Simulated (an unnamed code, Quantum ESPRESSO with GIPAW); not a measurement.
# Solid-state NMR of RbHO by GIPAW

The task is to compute the NMR parameters of RbHO site by site.

Main program and level: Quantum ESPRESSO with GIPAW 8.0dev (patched build); DFT, PBE, plane-wave PAW (pslibrary 1.0.0 recipes), scalar-relativistic, GIPAW; a patched development version of the program.

**1. Starting point**

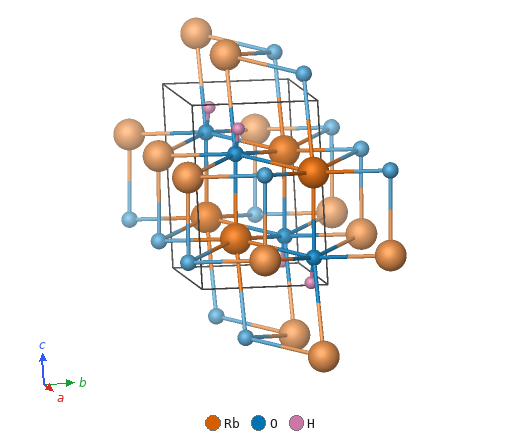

The cell as given, slightly off an axis (rubidium orange, oxygen blue, hydrogen pink). 2×1×1 cells are drawn. Some periodic images of atoms are drawn too.

Structure file:

```cif
data_structure
_symmetry_space_group_name_H-M 'P2_1/m'
_symmetry_Int_Tables_number 11
_cell_length_a 4.1724
_cell_length_b 4.1562
_cell_length_c 5.9525
_cell_angle_alpha 90.000
_cell_angle_beta 104.155
_cell_angle_gamma 90.000
_cell_volume 100.09
loop_
_atom_site_label
_atom_site_type_symbol
_atom_site_symmetry_multiplicity
_atom_site_Wyckoff_symbol
_atom_site_fract_x
_atom_site_fract_y
_atom_site_fract_z
_atom_site_occupancy
Rb1 Rb 2 e 0.82717 0.75000 0.71189 1
O1 O 2 e 0.67245 0.75000 0.23115 1
H1 H 2 e 0.52224 0.75000 0.07782 1
```

The cell is a computed entry of the Materials Project; it need not be the form that is stable at ambient conditions.

This structure had its atoms relaxed beforehand (DFT, PBE, plane-wave PAW (pslibrary 1.0.0 recipes), Quantum ESPRESSO with GIPAW), starting from the database entry, since shieldings follow bond lengths closely.

**2. Self-consistent run**

The shielding is a linear response of the occupied states, which this run provides. It is converged far beyond what an energy needs, since the response uses the wavefunctions themselves. No empty states are asked for: the response is solved without them. The mesh has a spacing of 0.39 Å⁻¹ at most. The PAW files were made with ld1.x from the pslibrary 1.0.0 recipes, with GIPAW reconstruction switched on.

File scf.in:

```
&control
  calculation = 'scf'
  prefix = 'x'
  outdir = './tmp/'
  pseudo_dir = './'
/
&system
  ibrav = 0
  nat = 6
  ntyp = 3
  ecutwfc = 55
  ecutrho = 330
  nbnd = 16
/
&electrons
  conv_thr = 1.0d-10
  mixing_beta = 0.7
  electron_maxstep = 100
/
ATOMIC_SPECIES
  Rb 85.468 Rb.pbe-spn-kjpaw_psl.1.0.0-gipaw.UPF
  O 15.999 O.pbe-n-kjpaw_psl.1.0.0-gipaw.UPF
  H 1.008 H.pbe-kjpaw_psl.1.0.0-gipaw.UPF
CELL_PARAMETERS angstrom
  4.17235912 0.00000000 0.00000000
  0.00000000 4.15620205 0.00000000
  -1.45568187 0.00000000 5.77172594
ATOMIC_POSITIONS crystal
  Rb 0.82716813 0.75000000 0.71188583
  Rb 0.17283187 0.25000000 0.28811417
  O 0.67245439 0.75000000 0.23115347
  O 0.32754561 0.25000000 0.76884653
  H 0.52223859 0.75000000 0.07781901
  H 0.47776141 0.25000000 0.92218099
K_POINTS automatic
  4 4 3 0 0 0
```

On the command line:

```bash
> mpirun -np 2 pw.x -nk 2 -in scf.in > scf.out
```

What it wrote:

```text
using ibrav=0 with symmetry is DISCOURAGED, use correct ibrav instead

     bravais-lattice index     =            0
     lattice parameter (alat)  =       7.8846  a.u.
     unit-cell volume          =     675.4305 (a.u.)^3
     number of atoms/cell      =            6
     number of atomic types    =            3
     number of electrons       =        32.00
     number of Kohn-Sham states=           16
     kinetic-energy cutoff     =      55.0000  Ry
     charge density cutoff     =     330.0000  Ry
     scf convergence threshold =      1.0E-10
     mixing beta               =       0.7000
     number of iterations used =            8  plain     mixing
     Exchange-correlation= SLA-PW-PBX-PBC
                           (   1   4   3   4   0   0   0)
[...]
Rb                9.00    85.46800     Rb( 1.00)
     O                 6.00    15.99900     O ( 1.00)
     H                 1.00     1.00800     H ( 1.00)

      4 Sym. Ops., with inversion, found ( 2 have fractional translation)
[...]
number of k points=    21
[...]
Dense  grid:    68343 G-vectors     FFT dimensions: (  45,  48,  72)

     Smooth grid:    37267 G-vectors     FFT dimensions: (  40,  40,  54)

     Check: negative core charge=   -0.000003

     Initial potential from superposition of free atoms

     starting charge      31.9543, renormalised to      32.0000
     Starting wfcs are   26 randomized atomic wfcs

     Self-consistent Calculation

     iteration #  1     ecut=    55.00 Ry     beta= 0.70
     Davidson diagonalization with overlap
     ethr =  1.00E-02,  avg # of iterations =  2.0

     total energy              =    -564.91621274 Ry
     estimated scf accuracy    <       1.48607214 Ry

     iteration #  2     ecut=    55.00 Ry     beta= 0.70
     Davidson diagonalization with overlap
     ethr =  4.64E-03,  avg # of iterations =  5.0

     total energy              =    -565.29940506 Ry
     estimated scf accuracy    <       2.81075870 Ry

     iteration #  3     ecut=    55.00 Ry     beta= 0.70
     Davidson diagonalization with overlap
     ethr =  4.64E-03,  avg # of iterations =  5.0

     total energy              =    -565.64932753 Ry
     estimated scf accuracy    <       0.09259679 Ry

[...]
total energy              =    -565.76648394 Ry
[...]
iteration # 42     ecut=    55.00 Ry     beta= 0.70
     Davidson diagonalization with overlap
     ethr =  5.39E-13,  avg # of iterations =  1.0

     total energy              =    -565.76648394 Ry
     estimated scf accuracy    <          1.3E-10 Ry

     iteration # 43     ecut=    55.00 Ry     beta= 0.70
     Davidson diagonalization with overlap
     ethr =  4.13E-13,  avg # of iterations =  2.6

     End of self-consistent calculation
     [one-electron energies left out]

!    total energy              =    -565.76648394 Ry
     total all-electron energy =    -12228.547540 Ry
     estimated scf accuracy    <          1.2E-11 Ry

     The total energy is the sum of the following terms:
     one-electron contribution =     -47.30817477 Ry
     hartree contribution      =      39.42668648 Ry
     xc contribution           =     -55.25055048 Ry
     ewald contribution        =    -119.35813673 Ry
     one-center paw contrib.   =    -383.27630844 Ry

     convergence has been achieved in  43 iterations
[...]
JOB DONE.
```

Run time: 82 s. Hardware: 2 MPI ranks of Arm Neoverse V2, shared host; peak memory 0.41 GiB.

It converged in 43 cycles to an estimated accuracy of 1e-11 Ry, on 21 irreducible k-points.

**3. GIPAW: job nmr**

The job finds the current that a weak uniform field induces (applied as a long wave, q_gipaw) and the field that this current makes at each nucleus. On atoms with p or d valence electrons much of the paramagnetic part arises close to the nucleus, where the PAW partial waves rebuild the true states. pawproj makes the reconstruction use the PAW data sets' own projectors.

File nmr.in:

```
&inputgipaw
  job = 'nmr'
  prefix = 'x'
  tmp_dir = './tmp/'
  restart_mode = 'from_scratch'
  verbosity = 'low'
  q_gipaw = 0.01
  spline_ps = .true.
  conv_threshold = 1.0d-14
  use_nmr_macroscopic_shape = .true.
  pawproj(1) = .true.
  pawproj(2) = .true.
  pawproj(3) = .true.
/
```

On the command line:

```bash
> mpirun -np 2 gipaw.x -in nmr.in > nmr.out
```

What it wrote:

```text
[banner, memory and clock lines left out]
[a note of our patched build left out]

     Parallelizing q-star over 1 images

     IMPORTANT: XC functional enforced from input :
     Exchange-correlation= PBE
                           (   1   4   3   4   0   0   0)
     Any further DFT definition will be discarded
     Please, verify this is what you really want

     Check: negative core charge=   -0.000003
[...]
projs nearly linearly dependent: l=0  n1,n2= 1, 2  s=  0.99581283
[...]
projs nearly linearly dependent: l=0  n1,n2= 1, 2  s=  0.99968852
[...]
alpha_pv=     50.0893 eV

     spline_ps is .false., expect some extrapolation errors

     q-space interpolation up to    66.00 Rydberg

     GIPAW job: nmr
     NMR macroscopic correction: yes
             0.6667          0.0000          0.0000
             0.0000          0.6667          0.0000
             0.0000          0.0000          0.6667
[...]
Computing the magnetic susceptibility     isolve=0    ethr=  0.1000E-13
     Starting from scratch
     k-point #    1 of    21      pool #  1    cpu time:       1.2
[...]
End of magnetic susceptibility calculation

     f-sum rule (1st term):
           -33.3257          0.0000         -0.0237
             0.0000        -33.3179          0.0000
            -0.0235          0.0000        -33.3667

     f-sum rule (2nd term):
            -0.4130          0.0000          0.0246
             0.0000         -0.4243          0.0000
             0.0246          0.0000         -0.3693

     f-sum rule (should be   -33.7326):
           -33.7387          0.0000          0.0009
             0.0000        -33.7422          0.0000
             0.0011          0.0000        -33.7360

[... susceptibilities left out ...]
     Contributions to the NMR chemical shifts: -------------------------------

     Macroscopic shape contribution in ppm:                    8.29
             8.3316         -0.0000         -0.0836
            -0.0000          8.3171         -0.0000
            -0.0722         -0.0000          8.2067

     Core contribution in ppm:

     Atom  1  Rb  pos: (  0.578800  0.747096  0.984769)  core sigma:        3328.08
     Atom  2  Rb  pos: (  0.072313  0.249032  0.398555)  core sigma:        3328.08
     Atom  3  O   pos: (  0.591808  0.747096  0.319760)  core sigma:         271.07
     Atom  4  O   pos: (  0.059305  0.249032  1.063564)  core sigma:         271.07
     Atom  5  H   pos: (  0.495089  0.747096  0.107649)  core sigma:           0.00
     Atom  6  H   pos: (  0.156024  0.249032  1.275675)  core sigma:           0.00

     Bare contribution in ppm:

     Atom  1  Rb  pos: (  0.578800  0.747096  0.984769)  bare sigma:         102.62
[...]
Atom  2  Rb  pos: (  0.072313  0.249032  0.398555)  bare sigma:         102.62
[...]
Atom  3  O   pos: (  0.591808  0.747096  0.319760)  bare sigma:          42.22
[...]
Atom  4  O   pos: (  0.059305  0.249032  1.063564)  bare sigma:          42.22
[...]
Atom  5  H   pos: (  0.495089  0.747096  0.107649)  bare sigma:          23.45
[...]
Atom  6  H   pos: (  0.156024  0.249032  1.275675)  bare sigma:          23.45
[...]
Diamagnetic contribution in ppm:

     Atom  1  Rb  pos: (  0.578800  0.747096  0.984769)  dia sigma:         -15.97
[...]
Atom  2  Rb  pos: (  0.072313  0.249032  0.398555)  dia sigma:         -15.97
[...]
Atom  3  O   pos: (  0.591808  0.747096  0.319760)  dia sigma:          17.24
[...]
Atom  4  O   pos: (  0.059305  0.249032  1.063564)  dia sigma:          17.24
[...]
Atom  5  H   pos: (  0.495089  0.747096  0.107649)  dia sigma:           1.10
[...]
Atom  6  H   pos: (  0.156024  0.249032  1.275675)  dia sigma:           1.10
[...]
Paramagnetic contribution in ppm:

     Atom  1  Rb  pos: (  0.578800  0.747096  0.984769)  para sigma:       -1127.11
[...]
Atom  2  Rb  pos: (  0.072313  0.249032  0.398555)  para sigma:       -1127.11
[...]
Atom  3  O   pos: (  0.591808  0.747096  0.319760)  para sigma:          42.15
[...]
Atom  4  O   pos: (  0.059305  0.249032  1.063564)  para sigma:          42.15
[...]
Atom  5  H   pos: (  0.495089  0.747096  0.107649)  para sigma:           0.00
[...]
Atom  6  H   pos: (  0.156024  0.249032  1.275675)  para sigma:           0.00
[...]
Paramagnetic US occ-occ contribution in ppm:

     Atom  1  Rb  pos: (  0.578800  0.747096  0.984769)  para_oo sigma:          -1.96
[...]
Atom  2  Rb  pos: (  0.072313  0.249032  0.398555)  para_oo sigma:          -1.96
[...]
Atom  3  O   pos: (  0.591808  0.747096  0.319760)  para_oo sigma:          -0.02
[...]
Atom  4  O   pos: (  0.059305  0.249032  1.063564)  para_oo sigma:          -0.02
[...]
Atom  5  H   pos: (  0.495089  0.747096  0.107649)  para_oo sigma:           0.00
[...]
Atom  6  H   pos: (  0.156024  0.249032  1.275675)  para_oo sigma:           0.00
[...]
Paramagnetic US L_R Q_R contribution in ppm:

     Atom  1  Rb  pos: (  0.578800  0.747096  0.984769)  para_lq sigma:         715.88
[...]
Atom  2  Rb  pos: (  0.072313  0.249032  0.398555)  para_lq sigma:         715.88
[...]
Atom  3  O   pos: (  0.591808  0.747096  0.319760)  para_lq sigma:        -216.30
[...]
Atom  4  O   pos: (  0.059305  0.249032  1.063564)  para_lq sigma:        -216.30
[...]
Atom  5  H   pos: (  0.495089  0.747096  0.107649)  para_lq sigma:           0.00
[...]
Atom  6  H   pos: (  0.156024  0.249032  1.275675)  para_lq sigma:           0.00
[...]
Total NMR chemical shifts in ppm: ---------------------------------------
     (adopting the Simpson convention for anisotropy and asymmetry)-----------

     Atom  1  Rb  pos: (  0.578800  0.747096  0.984769)  Total sigma:        3009.82
          3033.6849         -0.0000         -1.1159
            -0.0000       3011.1286         -0.0000
             1.7934         -0.0000       2984.6379

     Rb      1    anisotropy:    -37.77    eta:    0.8958
[...]
Atom  2  Rb  pos: (  0.072313  0.249032  0.398555)  Total sigma:        3009.82
[... its tensor is left out ...]
     Atom  3  O   pos: (  0.591808  0.747096  0.319760)  Total sigma:         164.65
           169.2908         -0.0000        -11.0267
            -0.0000        190.1806          0.0000
           -14.2951         -0.0000        134.4855

     O       3    anisotropy:    -51.43    eta:    0.4892
[...]
Atom  4  O   pos: (  0.059305  0.249032  1.063564)  Total sigma:         164.65
[... its tensor is left out ...]
     Atom  5  H   pos: (  0.495089  0.747096  0.107649)  Total sigma:          32.84
            30.5017         -0.0000          3.0036
            -0.0000         29.9238         -0.0000
             2.8774         -0.0000         38.0875

     H       5    anisotropy:      9.38    eta:    0.0685
[...]
Atom  6  H   pos: (  0.156024  0.249032  1.275675)  Total sigma:          32.84
[... its tensor is left out ...]
```

The job ended after 6.2 min (2 MPI ranks; peak memory 0.3 GiB).

The f-sum rule is met to 0.0096 of 33.7 (0.03 %). Converged shieldings require that this miss be small, but a small miss does not prove them.

From the symmetric part of each tensor, with principal values σ11 ≤ σ22 ≤ σ33: σ_iso is their mean, the span is σ33 − σ11 and the skew 3(σ_iso − σ22)/span. (gipaw.x prints an anisotropy in another convention.)

| site | atom no. | atoms in cell | σ_iso (ppm) | span (ppm) | skew |
| --- | --- | --- | --- | --- | --- |
| Rb | 1 | 2 | 3002 | 49 | -0.08 |
| O | 3 | 2 | 156.4 | 59.7 | -0.44 |
| H | 5 | 2 | 24.55 | 9.79 | 0.90 |

The printed totals hold a macroscopic shape term of 8.3 ppm, which is taken off the shieldings here and below (some reference lines add a sphere's term back, as they say). It is the term of a spherical sample, from the valence susceptibility, a rough estimate, since the susceptibility converges slowly and lacks part of the PAW terms. Differences within the crystal don't depend on it, but shieldings of different compounds can't be compared to better than a few ppm without it.

In this run the largest span is that of O (site symmetry m), with principal values 122.2, 165.0 and 181.9 ppm. On O the least shielded direction lies 7° off its short bond to H. On H the most shielded direction lies 5° off its short bond to O.

How the isotropic values are made up (ppm). The core part is that of the free atom's core; bare is the current of the smooth valence states; the last two are what the PAW spheres add to the diamagnetic and the paramagnetic current:

| site | core | bare | reconstruction, dia | reconstruction, para |
| --- | --- | --- | --- | --- |
| Rb | 3328.1 | 102.6 | -16.0 | -413.2 |
| O | 271.1 | 42.2 | 17.2 | -174.2 |
| H | 0.0 | 23.4 | 1.1 | 0.0 |

(Continued in part 2 of 2.)

[Banner, clock, file and message-heading lines were taken out of the pw.x and gipaw.x logs.]

[Logs are printed without paths, hosts, clocks, repeated set-up lines and the standing remarks that a program may print on its own settings, such as how far it seeks lower states.]

[Hosts, paths, dates, database ids (printed as entryN), source tags and the programs' standing remarks are cut or masked in the printed files.]

[Where no reference line passes its bar on scatter, no shift is given, so a measured shift of this compound may stand uncompared.]
